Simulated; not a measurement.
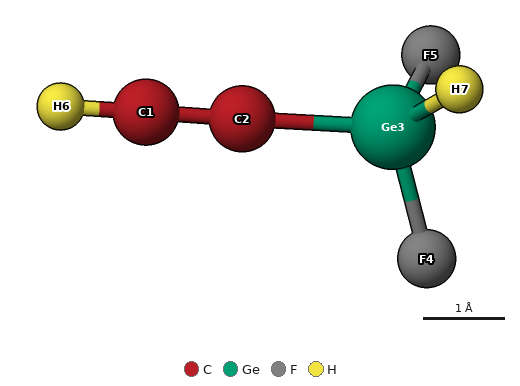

Figure 1. The input geometry (ball-and-stick view, seen at a tilt; atoms are numbered from 1 in the order of the input). Sticks mark near contacts.

## Molecular dynamics of C2H2F2Ge (part 1 of 2)

- system: C2H2F2Ge, SMILES C#[C][GeH]([F])[F]
- method: UKS BLYP/def2-SVP

The geometry comes from this level: PBE0-D4/def2-TZVP. Figures and captions count atoms from 1; the log counts them from 0 in places.

## Output
```
Functional definition: BLYP
  name "BLYP"
  cite "Becke, Phys. Rev. A 38, 3098 (1988) doi:10.1103/PhysRevA.38.3098"
  cite "Lee, Yang & Parr, Phys. Rev. B 37, 785 (1988) doi:10.1103/PhysRevB.37.785"
  parameter beta = 0.0042
  parameter a = 0.04918
  parameter b = 0.132
  parameter c = 0.2533
  parameter d = 0.349
  exchange = b88_x(beta = beta)
  correlation = lyp_c(a = a, b = b, c = c, d = d)
1079 factors; their error is unknown
mean field evaluation 1: about -64036.6135 eV, gradient 4.8e1 eV
mean field evaluation 2: about -64013.7717 eV, gradient 9.3e1 eV
mean field evaluation 4: about -64045.0981 eV, gradient 1.2e1 eV
mean field evaluation 8: about -64045.7044 eV, gradient 9.5e-2 eV
mean field evaluation 16: about -64045.7044 eV, gradient 2.2e-5 eV
mean field -64045.70439741 eV, -2353.6362248670 hartree, gradient 2.2e-5 eV, S^2 0.000000; 0 other end points of the search recorded, 0 dependent functions left out
the calculation of the forces begins
reference -64045.70469769 eV, -2353.6362359023 hartree; 32, 32 occupied and 66, 66 virtual orbitals, 1079 factors
md step     0: t =     0.00 fs  T =   500.0 K  F+E_penalty+E_count = -64045.70439741 eV  E_kin = 0.323150 eV  conserved = -64045.38124741 eV  (30 SCF iters)
these checks for a lower state are left out or cut short: starts, cluster_reference, orbital_swaps, neighbouring_geometries, increment
1079 factors; their error is unknown
mean field -64045.72733880 eV, -2353.6370679476 hartree, gradient 6.1e-5 eV, S^2 0.000000; 0 other end points of the search recorded, 0 dependent functions left out
the calculation of the forces begins
reference -64045.72764010 eV, -2353.6370790202 hartree; 32, 32 occupied and 66, 66 virtual orbitals, 1079 factors
md step     1: t =     1.00 fs  T =   535.1 K  F+E_penalty+E_count = -64045.72733880 eV  E_kin = 0.345817 eV  conserved = -64045.38152150 eV  (31 SCF iters)
[... from here on the SCF iterations and repeated set-up lines of each step are left out, up to the last step ...]
md step     2: t =     2.00 fs  T =   535.7 K  F+E_penalty+E_count = -64045.72745770 eV  E_kin = 0.346195 eV  conserved = -64045.38125763 eV  (32 SCF iters)
md step     3: t =     3.00 fs  T =   506.6 K  F+E_penalty+E_count = -64045.70812977 eV  E_kin = 0.327415 eV  conserved = -64045.38070030 eV  (32 SCF iters)
md step     4: t =     4.00 fs  T =   461.1 K  F+E_penalty+E_count = -64045.67792889 eV  E_kin = 0.298037 eV  conserved = -64045.37986830 eV  (31 SCF iters)
md step     5: t =     5.00 fs  T =   418.7 K  F+E_penalty+E_count = -64045.64966036 eV  E_kin = 0.270581 eV  conserved = -64045.37905220 eV  (32 SCF iters)
md step     6: t =     6.00 fs  T =   397.5 K  F+E_penalty+E_count = -64045.63571876 eV  E_kin = 0.256923 eV  conserved = -64045.37877296 eV  (32 SCF iters)
md step     7: t =     7.00 fs  T =   403.6 K  F+E_penalty+E_count = -64045.64019044 eV  E_kin = 0.260851 eV  conserved = -64045.37933230 eV  (32 SCF iters)
md step     8: t =     8.00 fs  T =   423.7 K  F+E_penalty+E_count = -64045.65432783 eV  E_kin = 0.273830 eV  conserved = -64045.38051568 eV  (32 SCF iters)
md step     9: t =     9.00 fs  T =   431.2 K  F+E_penalty+E_count = -64045.66022437 eV  E_kin = 0.278710 eV  conserved = -64045.38156787 eV  (32 SCF iters)
md step    10: t =    10.00 fs  T =   404.1 K  F+E_penalty+E_count = -64045.64265866 eV  E_kin = 0.261147 eV  conserved = -64045.38160663 eV  (31 SCF iters)
md step    11: t =    11.00 fs  T =   343.2 K  F+E_penalty+E_count = -64045.60209774 eV  E_kin = 0.221783 eV  conserved = -64045.38045767 eV  (31 SCF iters)
md step    12: t =    12.00 fs  T =   274.9 K  F+E_penalty+E_count = -64045.55651219 eV  E_kin = 0.177660 eV  conserved = -64045.37904661 eV  (31 SCF iters)
md step    13: t =    13.00 fs  T =   230.9 K  F+E_penalty+E_count = -64045.52743841 eV  E_kin = 0.149206 eV  conserved = -64045.37848356 eV  (31 SCF iters)
md step    14: t =    14.00 fs  T =   224.5 K  F+E_penalty+E_count = -64045.52371880 eV  E_kin = 0.145077 eV  conserved = -64045.37895899 eV  (31 SCF iters)
md step    15: t =    15.00 fs  T =   245.8 K  F+E_penalty+E_count = -64045.53833669 eV  E_kin = 0.158846 eV  conserved = -64045.37989468 eV  (32 SCF iters)
md step    16: t =    16.00 fs  T =   272.9 K  F+E_penalty+E_count = -64045.55659977 eV  E_kin = 0.176402 eV  conserved = -64045.38071318 eV  (31 SCF iters)
md step    17: t =    17.00 fs  T =   285.6 K  F+E_penalty+E_count = -64045.56504502 eV  E_kin = 0.184601 eV  conserved = -64045.38109656 eV  (31 SCF iters)
md step    18: t =    18.00 fs  T =   273.6 K  F+E_penalty+E_count = -64045.55688876 eV  E_kin = 0.176822 eV  conserved = -64045.38087294 eV  (32 SCF iters)
md step    19: t =    19.00 fs  T =   241.2 K  F+E_penalty+E_count = -64045.53500469 eV  E_kin = 0.155890 eV  conserved = -64045.38007723 eV  (32 SCF iters)
md step    20: t =    20.00 fs  T =   206.4 K  F+E_penalty+E_count = -64045.51135489 eV  E_kin = 0.133367 eV  conserved = -64045.37910196 eV  (32 SCF iters)
md step    21: t =    21.00 fs  T =   191.0 K  F+E_penalty+E_count = -64045.50076101 eV  E_kin = 0.123465 eV  conserved = -64045.37855939 eV  (32 SCF iters)
md step    22: t =    22.00 fs  T =   207.6 K  F+E_penalty+E_count = -64045.51152555 eV  E_kin = 0.134170 eV  conserved = -64045.37878525 eV  (32 SCF iters)
md step    23: t =    23.00 fs  T =   251.1 K  F+E_penalty+E_count = -64045.54021727 eV  E_kin = 0.162258 eV  conserved = -64045.37959794 eV  (32 SCF iters)
md step    24: t =    24.00 fs  T =   302.7 K  F+E_penalty+E_count = -64045.57427205 eV  E_kin = 0.195615 eV  conserved = -64045.38056730 eV  (32 SCF iters)
md step    25: t =    25.00 fs  T =   340.1 K  F+E_penalty+E_count = -64045.59881120 eV  E_kin = 0.219796 eV  conserved = -64045.38125689 eV  (32 SCF iters)
md step    26: t =    26.00 fs  T =   348.1 K  F+E_penalty+E_count = -64045.60365456 eV  E_kin = 0.224974 eV  conserved = -64045.38129208 eV  (31 SCF iters)
md step    27: t =    27.00 fs  T =   326.9 K  F+E_penalty+E_count = -64045.58887060 eV  E_kin = 0.211281 eV  conserved = -64045.38057893 eV  (32 SCF iters)
md step    28: t =    28.00 fs  T =   293.0 K  F+E_penalty+E_count = -64045.56562322 eV  E_kin = 0.189388 eV  conserved = -64045.37958554 eV  (32 SCF iters)
md step    29: t =    29.00 fs  T =   268.8 K  F+E_penalty+E_count = -64045.54909342 eV  E_kin = 0.173757 eV  conserved = -64045.37903010 eV  (32 SCF iters)
these checks for a lower state are left out or cut short: starts, cluster_reference, orbital_swaps, neighbouring_geometries, increment
1079 factors; their error is unknown
mean field -64045.54801233 eV, -2353.6304778217 hartree, gradient 5.8e-5 eV, S^2 0.000000; 0 other end points of the search recorded, 0 dependent functions left out
the calculation of the forces begins
reference -64045.54831089 eV, -2353.6304887934 hartree; 32, 32 occupied and 66, 66 virtual orbitals, 1079 factors
1079 factors; their error is unknown
mean field evaluation 192: about -64045.6095 eV, gradient 2.6e-1 eV
mean field -64045.54801233 eV, -2353.6304778217 hartree, gradient 5.8e-5 eV, S^2 0.000000; 1 other end points of the search recorded, 0 dependent functions left out
the calculation of the forces begins
reference -64045.54831089 eV, -2353.6304887934 hartree; 32, 32 occupied and 66, 66 virtual orbitals, 1079 factors
md step    30: t =    30.00 fs  T =   267.4 K  F+E_penalty+E_count = -64045.54801233 eV  E_kin = 0.172824 eV  conserved = -64045.37922759 eV  (32 SCF iters)
```

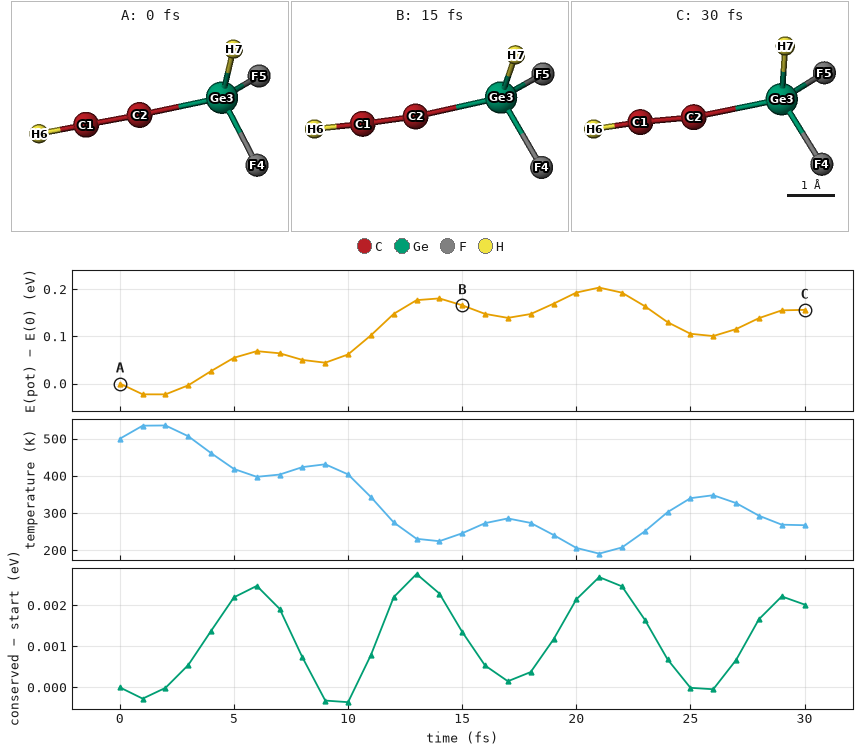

Figure 2. Frames of the molecular dynamics (ball-and-stick, seen at a tilt) above the curves, on which the letters mark them. The trajectory kept here has 31 frames over 30 fs. The temperature starts at 500 K, ranges from 191 to 536 K and averages 270 K over the second half. The potential energy ends 0.156 eV above its first value. The conserved quantity stays within 0.0031 eV. After an unweighted best fit of the last frame on the first, the root-mean-square displacement is 0.14 Å.

```
Total energy: -64045.54831089 eV, -2353.6304887934 hartree
Atom 0 at     0.015739    -0.674067     2.037601 Å, force    -0.096580    -0.322326     1.020065 eV/Å
Atom 1 at     0.022736    -0.413481     0.856742 Å, force    -0.340175     1.151906    -2.787945 eV/Å
Atom 2 at     0.100467     0.301229    -0.982350 Å, force    -0.448801     0.448630     1.087774 eV/Å
Atom 3 at    -1.001629    -0.533813    -2.053720 Å, force     0.015236    -0.016252     0.158109 eV/Å
Atom 4 at    -0.311300     2.028286    -1.173874 Å, force    -0.114976    -0.853220     0.381374 eV/Å
Atom 5 at    -0.034646    -0.937468     3.066439 Å, force     0.055310    -0.185027     0.706201 eV/Å
Atom 6 at     1.518447     0.255288    -1.424031 Å, force     0.929986    -0.223712    -0.565578 eV/Å
Dipole moment:     0.300948    -0.231957     0.403612 e Å
```

## Trajectory as extended XYZ (Å, eV, eV/Å), 27 of the 31 frames kept, from step=0 to step=30
```
7
Properties=species:S:1:pos:R:3:forces:R:3 step=0 time_fs=0.0 energy=-64045.70440 temperature=500.0
C    -0.0668   -0.6608    1.9190   -0.0899  -0.5655   1.6913
C    -0.0125   -0.2780    0.7793    0.1211   0.5789  -1.7542
Ge    0.1376    0.3020   -1.0006    0.6347  -0.2614   0.2551
F    -1.0263   -0.5445   -1.9421   -0.6628  -0.4995  -0.5624
F    -0.3484    1.9501   -1.0719   -0.2647   0.9656  -0.0513
H    -0.1250   -0.9974    2.9294   -0.0307  -0.1823   0.5465
H     1.5025    0.1606   -1.6585    0.2924  -0.0359  -0.1250
7
Properties=species:S:1:pos:R:3:forces:R:3 step=1 time_fs=1.0 energy=-64045.72734 temperature=535.1
C    -0.0652   -0.6621    1.9268   -0.0204  -0.2240   0.6807
C    -0.0100   -0.2841    0.7764    0.0642   0.2907  -0.8109
Ge    0.1369    0.3036   -0.9975    0.8629  -0.4774  -0.2898
F    -1.0291   -0.5479   -1.9511   -0.4697  -0.3332  -0.3614
F    -0.3470    1.9527   -1.0768   -0.2436   0.9226  -0.0276
H    -0.1155   -0.9912    2.9371   -0.0456  -0.2234   0.6669
H     1.5174    0.1431   -1.6897   -0.1478   0.0448   0.1422
7
Properties=species:S:1:pos:R:3:forces:R:3 step=2 time_fs=2.0 energy=-64045.72746 temperature=535.7
C    -0.0636   -0.6636    1.9352    0.0399   0.0516  -0.1635
C    -0.0074   -0.2900    0.7730    0.0014  -0.0181   0.2263
Ge    0.1364    0.3051   -0.9944    1.0104  -0.6643  -0.8134
F    -1.0322   -0.5514   -1.9604   -0.2811  -0.1705  -0.1638
F    -0.3458    1.9558   -1.0817   -0.2190   0.8632  -0.0039
H    -0.1064   -0.9871    2.9513   -0.0475  -0.1847   0.5412
H     1.5309    0.1260   -1.7194   -0.5039   0.1228   0.3770
7
Properties=species:S:1:pos:R:3:forces:R:3 step=3 time_fs=3.0 energy=-64045.70813 temperature=506.6
C    -0.0620   -0.6651    1.9435    0.0879   0.2243  -0.7122
C    -0.0049   -0.2959    0.7697   -0.0576  -0.2895   1.1785
Ge    0.1360    0.3066   -0.9914    1.0520  -0.8179  -1.2728
F    -1.0355   -0.5550   -1.9697   -0.1018  -0.0149   0.0271
F    -0.3446    1.9593   -1.0866   -0.1918   0.7885   0.0204
H    -0.0978   -0.9848    2.9705   -0.0422  -0.0809   0.2007
H     1.5395    0.1102   -1.7456   -0.7464   0.1905   0.5583
7
Properties=species:S:1:pos:R:3:forces:R:3 step=5 time_fs=5.0 energy=-64045.64966 temperature=418.7
C    -0.0585   -0.6674    1.9581    0.1567   0.3425  -1.1217
C     0.0000   -0.3085    0.7666   -0.1418  -0.5988   2.4133
Ge    0.1357    0.3091   -0.9860    0.8242  -1.0289  -1.8990
F    -1.0420   -0.5621   -1.9882    0.2160   0.2649   0.3789
F    -0.3426    1.9674   -1.0964   -0.1317   0.5978   0.0733
H    -0.0818   -0.9813    3.0108   -0.0377   0.1437  -0.5805
H     1.5342    0.0844   -1.7807   -0.8857   0.2789   0.7357
7
Properties=species:S:1:pos:R:3:forces:R:3 step=6 time_fs=6.0 energy=-64045.63572 temperature=397.5
C    -0.0566   -0.6682    1.9641    0.1791   0.3485  -1.1635
C     0.0023   -0.3155    0.7677   -0.1622  -0.6149   2.6058
Ge    0.1357    0.3101   -0.9836    0.5667  -1.0911  -2.0361
F    -1.0452   -0.5656   -1.9972    0.3510   0.3861   0.5365
F    -0.3417    1.9719   -1.1012   -0.0999   0.4852   0.1024
H    -0.0743   -0.9779    3.0244   -0.0434   0.1916  -0.7727
H     1.5188    0.0753   -1.7880   -0.7912   0.2946   0.7276
7
Properties=species:S:1:pos:R:3:forces:R:3 step=7 time_fs=7.0 energy=-64045.64019 temperature=403.6
C    -0.0545   -0.6687    1.9692    0.1918   0.3411  -1.1660
C     0.0044   -0.3230    0.7710   -0.1679  -0.5391   2.5012
Ge    0.1358    0.3111   -0.9815    0.2149  -1.1254  -2.0446
F    -1.0482   -0.5688   -2.0060    0.4692   0.4940   0.6805
F    -0.3409    1.9767   -1.1060   -0.0677   0.3639   0.1333
H    -0.0672   -0.9728    3.0305   -0.0528   0.1778  -0.7546
H     1.4959    0.0691   -1.7883   -0.5876   0.2878   0.6503
7
Properties=species:S:1:pos:R:3:forces:R:3 step=8 time_fs=8.0 energy=-64045.65433 temperature=423.7
C    -0.0523   -0.6689    1.9733    0.1931   0.3216  -1.1320
C     0.0064   -0.3309    0.7762   -0.1600  -0.3786   2.1102
Ge    0.1359    0.3118   -0.9797   -0.2319  -1.1307  -1.9244
F    -1.0509   -0.5717   -2.0144    0.5715   0.5885   0.8103
F    -0.3401    1.9817   -1.1107   -0.0356   0.2365   0.1654
H    -0.0607   -0.9659    3.0294   -0.0633   0.1067  -0.5291
H     1.4674    0.0656   -1.7824   -0.2738   0.2560   0.4996
7
Properties=species:S:1:pos:R:3:forces:R:3 step=9 time_fs=9.0 energy=-64045.66022 temperature=431.2
C    -0.0499   -0.6688    1.9765    0.1817   0.2807  -1.0237
C     0.0083   -0.3391    0.7832   -0.1404  -0.1453   1.4582
Ge    0.1360    0.3124   -0.9782   -0.7640  -1.1060  -1.6882
F    -1.0533   -0.5744   -2.0223    0.6594   0.6703   0.9255
F    -0.3393    1.9868   -1.1154   -0.0043   0.1055   0.1980
H    -0.0547   -0.9580    3.0233   -0.0724  -0.0040  -0.1489
H     1.4363    0.0645   -1.7717    0.1401   0.1989   0.2792
```

The run behind this (7 atoms in its input) took 16 s of wall time on 4 threads of AMD EPYC 9R45. The command was `dft run in.yaml --threads 4 --pin off --events-out ev --progress --plain --max-ram 10444MiB`. The host was shared, so the time is rough. The program was a development build.
